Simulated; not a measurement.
## HfS2 (P-3m1): mode 6 Eg against volume, fitted and tested on a withheld row

System: HfS2 (P-3m1), 2 S and 1 Hf in the cell. From the study “HfS2 (P-3m1): zone-centre modes under pressure”.

Method: DFT PBE+D3(BJ), scalar-relativistic, plane waves, PAW; PAW set soft_1. Settings shared by all rows: cutoff 420 eV, 9×9×6 k-mesh. With the field response the log warns that the k mesh is coarse for the force constants too, so the frequencies are to be taken as unconverged. These are harmonic frequencies at zero temperature: anharmonic shifts, linewidths and thermal expansion are left out. Spin-orbit coupling is left out, which can matter for the heavy elements here. Only the zone centre was solved, so an instability at another wavevector cannot show here.

Without the LO-TO term; each mode is tracked from rest by its pattern, and modes that stay within 0.3 cm⁻¹ of each other stand once; shape and atoms are relaxed in each cell where symmetry leaves them free.

Computed values, one withheld:

```csv
volume (Å³/atom),mode 6 Eg (cm⁻¹)
19.486,269.41
19.92,266.53
20.353,263.83
20.786,261.36
21.219,259.13
21.435,258.13
21.652,257.20
22.085,255.52
22.518,254.12
22.951,?
```

**Question.** What mode 6 Eg should the row at volume = 22.951 Å³/atom hold? Fit a suitable law to the other rows.

**Law.** A mode obeys ln ω = const − γ ln V where its Grüneisen parameter γ is constant; over this range γ drifts, so a cubic in u = ln(V/21.435) is fitted. In symbols, ln ω = c0 + c1 u + c2 u² + c3 u³, with mode 6 Eg in cm⁻¹.

**Fit.** Least squares on 9 rows gives c0 = 5.55349, c1 = -0.37509, c2 = 1.0268 and c3 = 2.71375.

```csv
volume (Å³/atom),ln ω,computed,fit,computed − fit
19.486,5.5962,269.41,269.408,0.002
19.92,5.5855,266.53,266.516,0.014
20.353,5.5753,263.83,263.828,0.002
20.786,5.5659,261.36,261.364,-0.004
21.219,5.5573,259.13,259.146,-0.016
21.435,5.5535,258.13,258.137,-0.007
21.652,5.5499,257.20,257.191,0.009
22.085,5.5433,255.52,255.513,0.007
22.518,5.5378,254.12,254.124,-0.004
```

At u = 0 the slope gives γ = −c1 = 0.375, and γ changes by −2 c2 = -2.05 per unit of ln V.

**Prediction.** At volume = 22.951 Å³/atom, the fit gives ln ω = 5.5335, so the law predicts 253.033 cm⁻¹. The computed value is 253.02 cm⁻¹, 0.013 below the prediction (under 0.1 % of it). The row lies beyond the fitted rows, so this is an extrapolation.

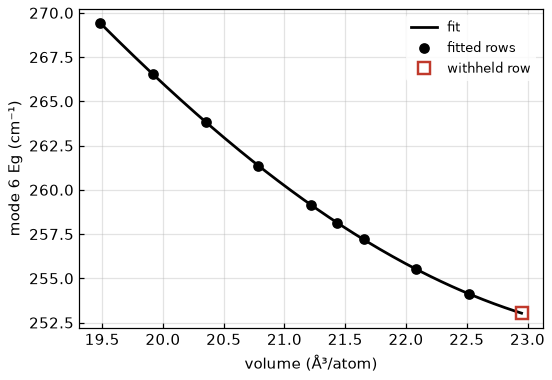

The rows, the fitted law and the withheld row.

Wall times in the study that this comes from, which may hold more runs than are used here (PBE+D3(BJ), HfS2, 3 atoms, k-mesh 9×9×6, cutoff 420 eV), all on 4 threads of Arm Neoverse V1, shared host:

| run | runs | wall time |
| --- | --- | --- |
| cell relaxation | 11 | 6.6 to 15 s each |
| DFPT phonons and Raman tensors | 1 | 12 min |
| DFPT phonons | 9 | 92 s to 1.9 min each |

[Logs are printed without paths, hosts, clocks, repeated set-up lines and the standing remarks that a program may print on its own settings, such as how far it seeks lower states.]

[Hosts, paths, dates, database ids (printed as entryN), source tags and the programs' standing remarks are cut or masked in the printed files.]
